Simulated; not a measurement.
# LuSe: vibrational heat capacity

LuSe (space group Fm3̄m, No. 225), with a = 5.550 Å. The phonons behind the curve were computed with PBEsol from force constants that density-functional perturbation theory gave on 3 × 3 × 3 wavevectors, at the computed lattice constants.

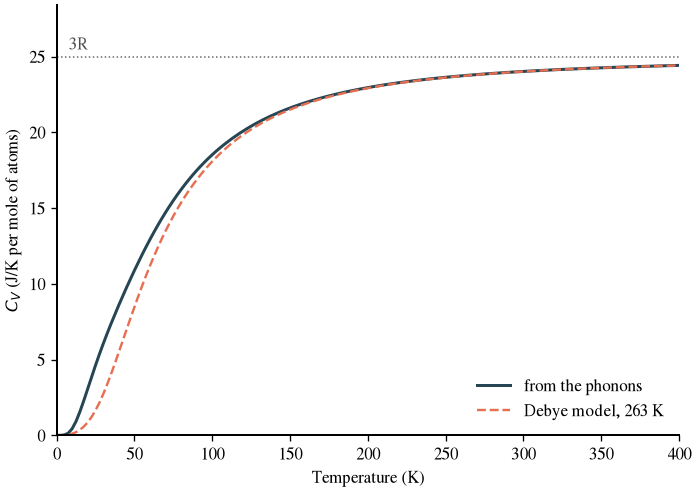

At 300 K the heat capacity is 24.0 J/K per mole of atoms, 96 % of the classical 3R = 24.9. It passes half of the classical value at 58 K. The highest phonon frequency is 198 cm⁻¹, which corresponds to 285 K: far below that temperature the stiffest modes are hardly excited. The dashed line is a Debye model with 263 K, taken from the second moment of the spectrum. It departs most near 32 K, where it is 3.4 J/K lower than the sum over the computed modes. All of this is harmonic, at constant volume.

The run (DFPT phonons, PBEsol, LuSe, 2 atoms, k-mesh 12×12×12, cutoff 420 eV, q-mesh 3×3×3) took 3.8 min on 2 threads of Intel Xeon Platinum 8488C (Sapphire Rapids), shared host.
